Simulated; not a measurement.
# Lattice dynamics of NbB2 (P6/mmm), part 2 of 2

How does NbB2 (P6/mmm) vibrate, and is this structure a minimum?

DFT PBEsol, scalar-relativistic, plane waves, PAW.

So far. Step 3 (Tight relaxation): The forces vanish by symmetry and the pressure is 0.002 GPa, within the tolerances set. The cell now holds 9.10 Å³/atom. The relaxed cell has a = 3.096, c = 3.288 Å (conventional setting).

## Step 4: Modes at Γ

The zone centre comes first: it holds the modes that light can see, as far as symmetry allows. No field response is asked, since the mesh shows no gap.

File input.yaml:

```yaml
crystal:
  lattice:
    - [3.0958108095, 0.0, 0.0]
    - [-1.5479054047, 2.6810508063, 0.0]
    - [0.0, 0.0, 3.2880993896]
  atoms:
    - { symbol: Nb, position: [0.0, 0.0, 0.0] }
    - { symbol: B, position: [0.3333333333, 0.6666666667, 0.5] }
    - { symbol: B, position: [0.6666666667, 0.3333333333, 0.5] }
kpoints:
  mp_grid: { grid: [18, 18, 16] }
hamiltonian:
  xc: pbesol
scf:
  occupations: { method: methfessel_paxton, width: 0.2 }
output:
  eigenvalues: true
phonons:
  method: dfpt
```

Run with:

```bash
$ dft run input.yaml --threads 4 --pin off --max-ram 14336MiB --backend cpu --events-out ev --progress --plain --runs-dir out
```

Numbers of over 12 decimals in the logs are rounded to 6 here.

What it wrote:

```text
zone centre: on kpoints.mp_grid the ground state, and the responses unless they are solved on pairs of k-points, stand on 819 of the mesh's 5184 k-points, reduced under 4 symmetry operations, with k and −k counted as one. Each operation leaves every solved displacement unchanged or reverses it
[...]
Crystal: 3 atoms, lattice volume = 27.291 Å³
Basis set: ecut = 420 eV, 551 PW (Γ), exchange–correlation on 48×48×48 points (8 copies of the dense FFT grid, shifted against one another)
Bands: 14, of which v1, the nominal top of the filled ones, is band 10 counted from 1 (9 counted from 0)
Symmetry: 24 space group operations
k-points: 819 of 5184 (irreducible under 4 space group operations, time reversal used)
[...]
SCF iter   1: F=—  HF=-4803.156025 eV  |F-HF|=—  |Δ(HF+E_count)|=         —  Δρ=4.58e-3  dr2=7.88e-3  ethr=1.77e-3  ⟨swp⟩=5.2  Hψ=58282  notcnv=0
[...]
SCF iter   8: F=-4803.153699 eV  HF=-4803.153699 eV  |F-HF|=9.09e-13  |Δ(HF+E_count)|=  3.64e-12  S|Δr|=    0.00e0  Δρ=4.55e-8  dr2=1.97e-13  ethr=1.00e-12  ⟨swp⟩=5.7  Hψ=45662  notcnv=0
SCF 1 converged in 8 iterations: F = -4803.153699 eV  dr2 = 1.97e-13
[...]
DFPT response loops at Γ: preconditioner auto → Kerker (q_TF=auto, 2.568 Å⁻¹) (partly filled bands, converged f_vac=0.000); β = 1.00, the filter's whole step (`scf.mixing.beta` (0.50) is not read by the response loops under this deck's `scf.mixing.preconditioner`; to damp them name `kerker` or `kerker_dos`, under which they read `scf.mixing.beta`, and type it under 1.00, their step now; both keys bind the ground state too); Broyden in place of MSR1
SCF converged after 8 iterations
[...]
Free energy (F): -4803.153699 eV
[...]
Internal energy: -4803.154219 eV  (E = F + TS)
E sigma→0 (E₀):  -4803.153829 eV
Entropy (-TS):   0.000520 eV (0.173 meV/atom)
Fermi energy:    18.689623 eV
[...]
--- Band table (eV; the first three rows and the last of 819) ---
  k-point 0: bands = [... 6 lower, 14.2355, 14.2967, 15.5547, 19.9263, 19.9263, 21.8893, 21.8893, 22.9056]
  k-point 1: bands = [... 6 lower, 14.2803, 14.2803, 15.8043, 19.6449, 19.6449, 21.7428, 21.7428, 22.9563]
  k-point 2: bands = [... 6 lower, 14.4145, 14.4145, 16.3043, 19.0539, 19.0539, 21.3346, 21.3346, 22.9439]
  k-point 818: bands = [... 6 lower, 12.5773, 13.6719, 14.2798, 20.7334, 21.9337, 22.2307, 23.8424, 25.4779]
--- Phonons (Γ-DFPT): 4 representative perturbations + reference, on 819 of 5184 k-points (Σ response iterations 12) ---
  k mesh reduced under 4 symmetry operations, with k and −k counted as one. Each operation leaves every solved displacement unchanged or reverses it
  ASR residual: 2.972e-5 → 0.000e0 eV/Å²; symmetrization residual: 9.855e-7 eV/Å²
  ASR residual per site (eV/Å²): 2.97e-5 6.91e-6 6.91e-6
  Γ frequencies (cm⁻¹): 0.00 0.00 0.00 431.78 431.78 488.13 551.96 808.07 808.07
  non-analytic LO–TO correction: not included (Born effective charges unavailable; polar crystals: no LO–TO splitting at Γ)
```

Elapsed: 26 s, on 4 threads of Arm Neoverse V2, shared host; peak memory 1.2 GiB; 96 s of CPU time.

This step gave:

- sum-rule residual before enforcement: 2.97e-5 eV/Å²
- point group: 6/mmm
- highest optical mode at the zone centre (no LO-TO term): 808.1 cm⁻¹
- lowest optical zone-centre mode: 431.8 cm⁻¹

Patterns of degenerate modes are one choice out of their space. Modes at Γ, with each element's share of the kinetic energy:

```
mode  frequency (cm⁻¹)  symmetry  Nb %  B %
   1               0.0  acoustic    81   19
   2               0.0  acoustic    81   19
   3               0.0  acoustic    81   19
   4             431.8       E1u    19   81
   5             431.8       E1u    19   81
   6             488.1       A2u    19   81
   7             552.0       B1g     0  100
   8             808.1       E2g     0  100
   9             808.1       E2g     0  100
```

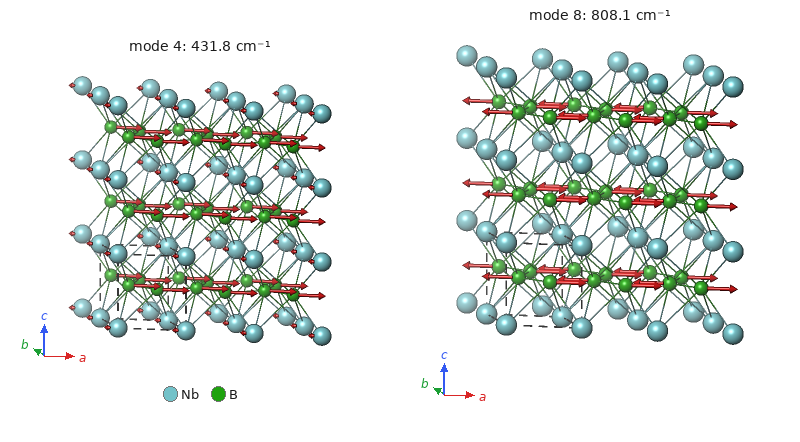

Displacement patterns of modes 4 and 8 at Γ; arrows are exaggerated. 3×2×3 cells are drawn. Some periodic images of atoms are drawn too.

Before it was imposed, the acoustic sum rule was missed by 3.0e-5 eV/Å². Small misses are needed for a sound result but don't prove that mesh and cutoff are converged. The lowest optical mode is real, 432 cm⁻¹.

## Step 5: The dispersion

Stability and thermal properties need the whole zone. Linear response on a 3×3×4 q mesh gives force constants as far as a supercell of that size would.

input.yaml: that of step 4 with these lines changed.

```diff
@@ -19 +19,9 @@
   method: dfpt
+  qmesh: [3, 3, 4]
+  temperatures: { t_max: 1000, t_step: 50 }
+  qpath:
+    path:
+      - [[0.0, 0.0, 0.0], [0.5, 0.0, 0.0], [0.33333333, 0.33333333, 0.0], [0.0, 0.0, 0.0], [0.0, 0.0, 0.5], [0.5, 0.0, 0.5], [0.33333333, 0.33333333, 0.5], [0.0, 0.0, 0.5]]
+      - [[0.5, 0.0, 0.5], [0.5, 0.0, 0.0]]
+      - [[0.33333333, 0.33333333, 0.5], [0.33333333, 0.33333333, 0.0]]
+    npoints: 10
```

What it wrote:

```text
[...]
Crystal: 3 atoms, lattice volume = 27.291 Å³
Basis set: ecut = 420 eV, 551 PW (Γ), exchange–correlation on 48×48×48 points (8 copies of the dense FFT grid, shifted against one another)
Bands: 14, of which v1, the nominal top of the filled ones, is band 10 counted from 1 (9 counted from 0)
Symmetry: 24 space group operations
k-points: 333 of 5184
[...]
SCF iter   1: F=—  HF=-4803.156023 eV  |F-HF|=—  |Δ(HF+E_count)|=         —  Δρ=4.58e-3  dr2=7.88e-3  ethr=1.77e-3  ⟨swp⟩=5.2  Hψ=23729  notcnv=0
[...]
SCF iter   8: F=-4803.153699 eV  HF=-4803.153699 eV  |F-HF|=1.82e-12  |Δ(HF+E_count)|=  3.64e-12  S|Δr|=    0.00e0  Δρ=4.56e-8  dr2=1.95e-13  ethr=1.00e-12  ⟨swp⟩=5.7  Hψ=18632  notcnv=0
SCF 1 converged in 8 iterations: F = -4803.153699 eV  dr2 = 1.95e-13
[...]
phonons: the bands overlap, so this run is a metal and interpolates without the dipole-dipole term. If the crystal is really an insulator or semiconductor, its LO-TO splitting is missing
NSCF: frozen V_eff on 333 k-points
[...]
DFPT response loops at q = (0, 0, 0) (fractional): preconditioner auto → Kerker (q_TF=auto, 2.568 Å⁻¹) (partly filled bands, converged f_vac=0.000); β = 1.00, the filter's whole step (`scf.mixing.beta` (0.50) is not read by the response loops under this deck's `scf.mixing.preconditioner`; to damp them name `kerker` or `kerker_dos`, under which they read `scf.mixing.beta`, and type it under 1.00, their step now; both keys bind the ground state too); Broyden in place of MSR1
[...]
SCF converged after 8 iterations
[...]
Free energy (F): -4803.153699 eV
[...]
Internal energy: -4803.154219 eV  (E = F + TS)
E sigma→0 (E₀):  -4803.153829 eV
Entropy (-TS):   0.000520 eV (0.173 meV/atom)
Fermi energy:    18.689623 eV
[...]
--- Band table (eV; the first three rows and the last of 333) ---
  k-point 0: bands = [... 6 lower, 14.2355, 14.2967, 15.5547, 19.9263, 19.9263, 21.8893, 21.8893, 22.9056]
  k-point 1: bands = [... 6 lower, 14.2803, 14.2803, 15.8043, 19.6449, 19.6449, 21.7428, 21.7428, 22.9563]
  k-point 2: bands = [... 6 lower, 14.4145, 14.4145, 16.3043, 19.0539, 19.0539, 21.3346, 21.3346, 22.9439]
  k-point 332: bands = [... 6 lower, 12.4745, 14.2829, 14.2829, 20.9534, 23.3872, 23.3872, 23.8088, 23.8088]
--- Phonons (Γ-DFPT): 4 representative perturbations + reference (Σ response iterations 12) ---
  ASR residual: 2.847e-5 → 0.000e0 eV/Å²; symmetrization residual: 8.150e-7 eV/Å²
  ASR residual per site (eV/Å²): 2.85e-5 7.08e-6 7.08e-6
  Γ frequencies (cm⁻¹): 0.00 0.00 0.00 431.78 431.78 488.13 551.96 808.07 808.07
--- Phonons (arbitrary-q DFPT): 9 irreducible q on the 3×3×4 mesh ---
  q = [0.0000, 0.0000, 0.0000] (star 1, of the zone-centre solve; hermiticity 1.02e-7, symmetrization 2.77e-11): -0.00 -0.00 0.00 431.78 431.78 488.13 551.96 808.07 808.07
  q = [0.0000, 0.0000, 0.2500] (star 2, 4 solved perturbations in 4096 linear systems a pass and spin channel, the states on 1456 of 5184 k-point pairs; hermiticity 2.20e-7, symmetrization 8.80e-10): 124.86 124.86 164.86 423.36 423.36 519.15 536.89 788.62 788.62
[...]
q = [0.0000, 0.3333, 0.0000] (star 6, 6 solved perturbations on 1539 of 5184 k-point pairs; hermiticity 1.39e-7, symmetrization 2.34e-10): 172.43 186.38 236.79 488.93 493.11 521.74 618.12 773.08 787.89
[...]
sum rule: each row above includes the acoustic sum rule's correction from the zone centre's row sums; it moved no ω² by more than (0.42 cm⁻¹)²
  mesh force constants: q→R imaginary residual 0.00e0; ASR residual 2.847e-5 → 0.000e0 eV/Å²; symmetrization residual 1.243e-14 eV/Å²
  interpolated dispersion: 93 rows × 9 modes
  density of states and harmonic sums: on the 24×24×20 q-mesh, interpolated from the force constants of a 3×3×4 supercell (no non-analytic term)
  largest difference from the sums on the solved wave vectors: F 1.54e-2 eV, S 2.26e-5 and C_V 7.16e-6 eV/K
  zero-point energy: 0.267237 eV/cell   skipped modes (ω ≤ 0): 3   left out of the sums: 2.89e-5 of the cell's modes: C_V's classical limit lies that fraction below 3 k_B per atom; for a crystal, a wire or a layer, F and S can be off by more, and a phonons.interpolated_qmesh denser along its periods is the remedy for the sampling
```

Elapsed: 6.4 min, on 4 threads; peak memory 2.7 GiB; 25 min of CPU time.

This step gave:

| Quantity | Value |
| --- | --- |
| sum-rule residual before enforcement | 2.85e-5 eV/Å² |
| lowest frequency on the path | 0 cm⁻¹ |
| highest frequency on the path or at a solved wavevector | 823.6 cm⁻¹ |
| mean frequency | 479 cm⁻¹ |
| Debye temperature (second moment) | 981 K |
| logarithmic mean frequency | 415.9 cm⁻¹ |
| lowest mode on the q mesh (acoustic modes at Γ apart) | 124.9 cm⁻¹ |
| zero-point energy per atom | 89.08 meV |
| heat capacity at 300 K | 16.17 J/(mol atoms K) |
| vibrational entropy at 300 K | 13.10 J/(mol atoms K) |
| edges of the widest gap between branches, on path and mesh | 252.4, 423.4 cm⁻¹ |

Frequencies (cm⁻¹) solved at each irreducible wavevector; negative means imaginary. Frequencies by wavevector, by row:

```
q in reciprocal lattice units  star  mode 1  mode 2  mode 3  mode 4  mode 5  mode 6  mode 7  mode 8  mode 9
                        0 0 0     1       0       0       0   431.8   431.8   488.1     552   808.1   808.1
                     0 0 0.25     2   124.9   124.9   164.9   423.4   423.4   519.1   536.9   788.6   788.6
                     0 0 -0.5     1   170.3   170.3   217.2   429.2   429.2   562.8   564.1   788.1   788.1
                   0 0.3333 0     6   172.4   186.4   236.8   488.9   493.1   521.7   618.1   773.1   787.9
                0 0.3333 0.25    12   189.9   194.9   238.8   480.8   514.7   543.4   615.4   770.8   784.4
                0 0.3333 -0.5     6   172.5   186.7   222.2   477.8   524.9   573.1   601.1   782.5   790.4
              0.3333 0.3333 0     2   204.8   231.5   231.5   485.4   485.4   575.4   702.9   702.9   823.6
           0.3333 0.3333 0.25     4   212.8     230     230   534.6   534.6   587.4   689.8   689.8   798.1
           0.3333 0.3333 -0.5     2   167.1   234.9   234.9   573.1   573.1   603.5   664.1   664.1   772.5
```

Interpolated from a 3×3×4 q mesh. Phonon branches along the path, in cm⁻¹:

```
    point  branch 1  branch 2  branch 3  branch 4  branch 5  branch 6  branch 7  branch 8  branch 9
        Γ         0         0         0       432       432       488       552       808       808
        M       190       207       252       476       520       522       706       759       761
        K       205       232       232       485       485       575       703       703       824
        Γ         0         0         0       432       432       488       552       808       808
        A       170       170       217       429       429       563       564       788       788
        L       163       194       241       490       518       589       716       720       774
        H       167       235       235       573       573       604       664       664       772
        A       170       170       217       429       429       563       564       788       788
jump to L       163       194       241       490       518       589       716       720       774
        M       190       207       252       476       520       522       706       759       761
jump to H       167       235       235       573       573       604       664       664       772
        K       205       232       232       485       485       575       703       703       824
```

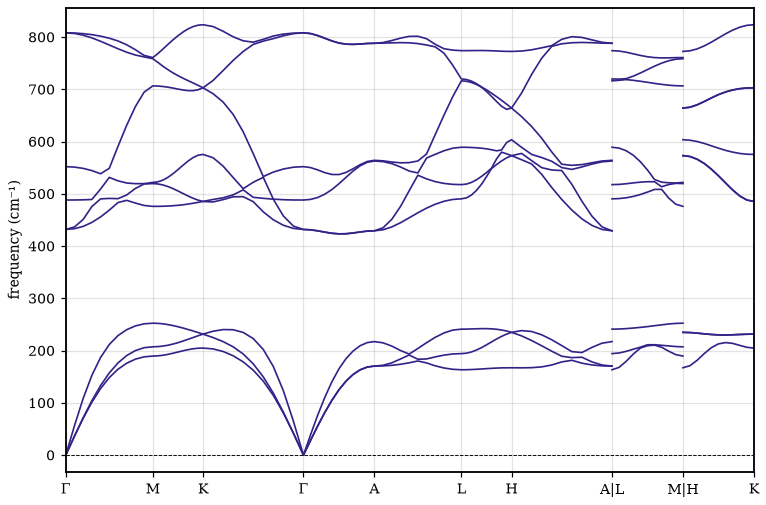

Phonon branches along the path.

The phonon density of states has structure finer than the step of the table below, so its rows give means over 50 cm⁻¹, whole bins alone (the curve runs from 5 to 825 cm⁻¹). Peaks (cm⁻¹: height): 205.0: 0.0467, 235.0: 0.0360, 525.0: 0.0401, 785.0: 0.0572.

Tetrahedra on a 24×24×20 mesh, mean over bins of 10 cm-1. Interpolated from a 3×3×4 q mesh. The phonon density of states by wavenumber; means over each step:

```
wavenumber (cm⁻¹)  phonon density of states (1/cm⁻¹/cell)
               50                                  3.6e-4
              100                                 0.00179
              150                                  0.0102
              200                                  0.0331
              250                                  0.0146
              300                                       0
              350                                       0
              400                                  2.0e-4
              450                                 0.00759
              500                                  0.0278
              550                                  0.0280
              600                                 0.00629
              650                                 0.00558
              700                                 0.00697
              750                                  0.0124
              800                                  0.0251
```

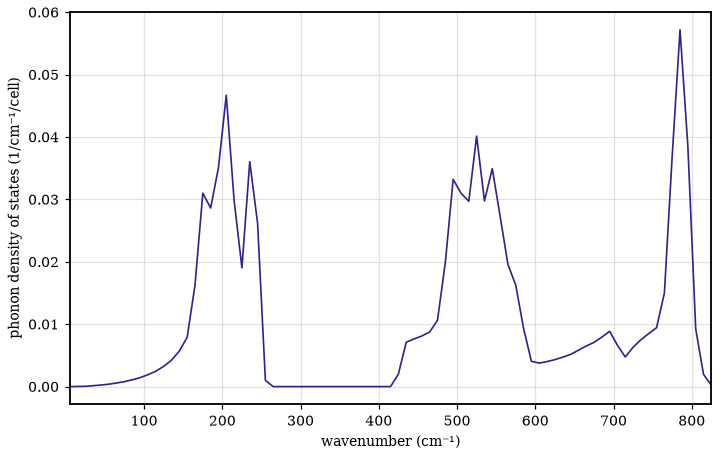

Phonon density of states, plotted against wavenumber.

The partial phonon density of states has structure finer than the step of the table below, so its rows give means over 100 cm⁻¹, whole bins alone (the curve runs from -10 to 858 cm⁻¹). Peaks (cm⁻¹: height): B 519.7: 0.0347, 787.3: 0.0502; Nb 203.0: 0.0406, 235.7: 0.0323.

Phonopy on the run's constants, 21x21x17 mesh, Gaussian sigma 6.2 cm-1. Interpolated from a 3×3×4 q mesh. Table of partial phonon density of states by wavenumber; means over each step; values in 1/cm⁻¹/cell:

```
wavenumber (cm⁻¹)        B       Nb
              100   2.5e-4  0.00200
              200   5.9e-4   0.0264
              300   9.4e-6   6.7e-4
              400  0.00159   1.3e-4
              500   0.0238   6.2e-4
              600  0.00997   5.6e-5
              700  0.00695   2.6e-5
              800   0.0168   3.3e-5
```

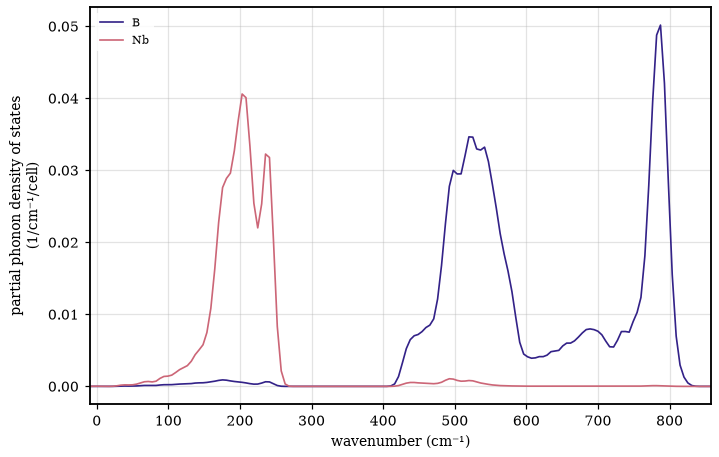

Partial phonon density of states against wavenumber.

Harmonic thermodynamic functions per atom, from the density of states. Interpolated from a 3×3×4 q mesh. Thermodynamic functions, by row:

```
T (K)  F_vib (meV/atom)  S (J/mol-atom/K)  C_V (J/mol-atom/K)
    0             89.08                 0                   0
   50             89.05             0.292               1.077
  100             88.47              2.17               4.747
  200             83.52             7.521                11.3
  300             72.81              13.1               16.17
  400             56.54             18.19               19.12
  500             35.31             22.66               20.89
  600              9.75             26.58               21.98
  700            -19.62             30.02                22.7
  800            -52.35             33.09               23.19
  900             -88.1             35.84               23.54
 1000            -126.6             38.34                23.8
```

Harmonic mean-square displacement, third of the trace. Interpolated from a 3×3×4 q mesh. Mean square displacements, by row:

```
T (K)  Nb1 U_eq (Å²)  B2 U_eq (Å²)  B3 U_eq (Å²)
    0        9.30e-4       0.00272       0.00272
  100        0.00111       0.00279       0.00279
  300        0.00232       0.00345       0.00345
  600        0.00443       0.00531       0.00531
```

Symmetry leaves 9 wavevectors to solve. The lowest mode among them, the acoustic zeros apart, lies at q = (0, 0, 0.25) and is real, 125 cm⁻¹.

## Step 6: Outcome

| Item | Value |
| --- | --- |
| space group after relaxation (within 0.01 Å) | P6/mmm |
| volume per atom | 9.10 Å³ |
| electronic character | no gap on this mesh |
| highest optical mode at the zone centre (no LO-TO term) | 808 cm⁻¹ |
| lowest optical zone-centre mode | 432 cm⁻¹ |
| lowest mode on the q mesh (acoustic modes at Γ apart) | 125 cm⁻¹ |
| highest frequency on the path or at a solved wavevector | 824 cm⁻¹ |
| zero-point energy per atom | 89.1 meV |
| heat capacity at 300 K | 16.2 J/(mol atoms K) |
| vibrational entropy at 300 K | 13.1 J/(mol atoms K) |
| Debye temperature (second moment) | 981 K |
| imaginary modes on the 3×3×4 q mesh | none |

In words: The structure is a minimum as far as tested: no mode is imaginary at the 9 irreducible wavevectors of the 3×3×4 mesh, and the softest away from the acoustic zeros lies at 125 cm⁻¹. The optical modes at Γ span 432 to 808 cm⁻¹. The highest mode in this list at Γ, 808.1 cm⁻¹, is mostly motion of B (100 % of the kinetic energy). On the path and the mesh, the widest gap between branches runs from 252 to 423 cm⁻¹. With no gap, or one that is small against the smearing, the frequencies hang on the k mesh and the smearing, most of all near Kohn anomalies. The phonon runs are without spin polarisation, although the cell has an odd electron count. These are harmonic frequencies at zero temperature: anharmonic shifts, linewidths and thermal expansion are left out.

[Logs are printed without paths, hosts, clocks, repeated set-up lines and the standing remarks that a program may print on its own settings, such as how far it seeks lower states.]

[Hosts, paths, dates, database ids (printed as entryN), source tags and the programs' standing remarks are cut or masked in the printed files.]
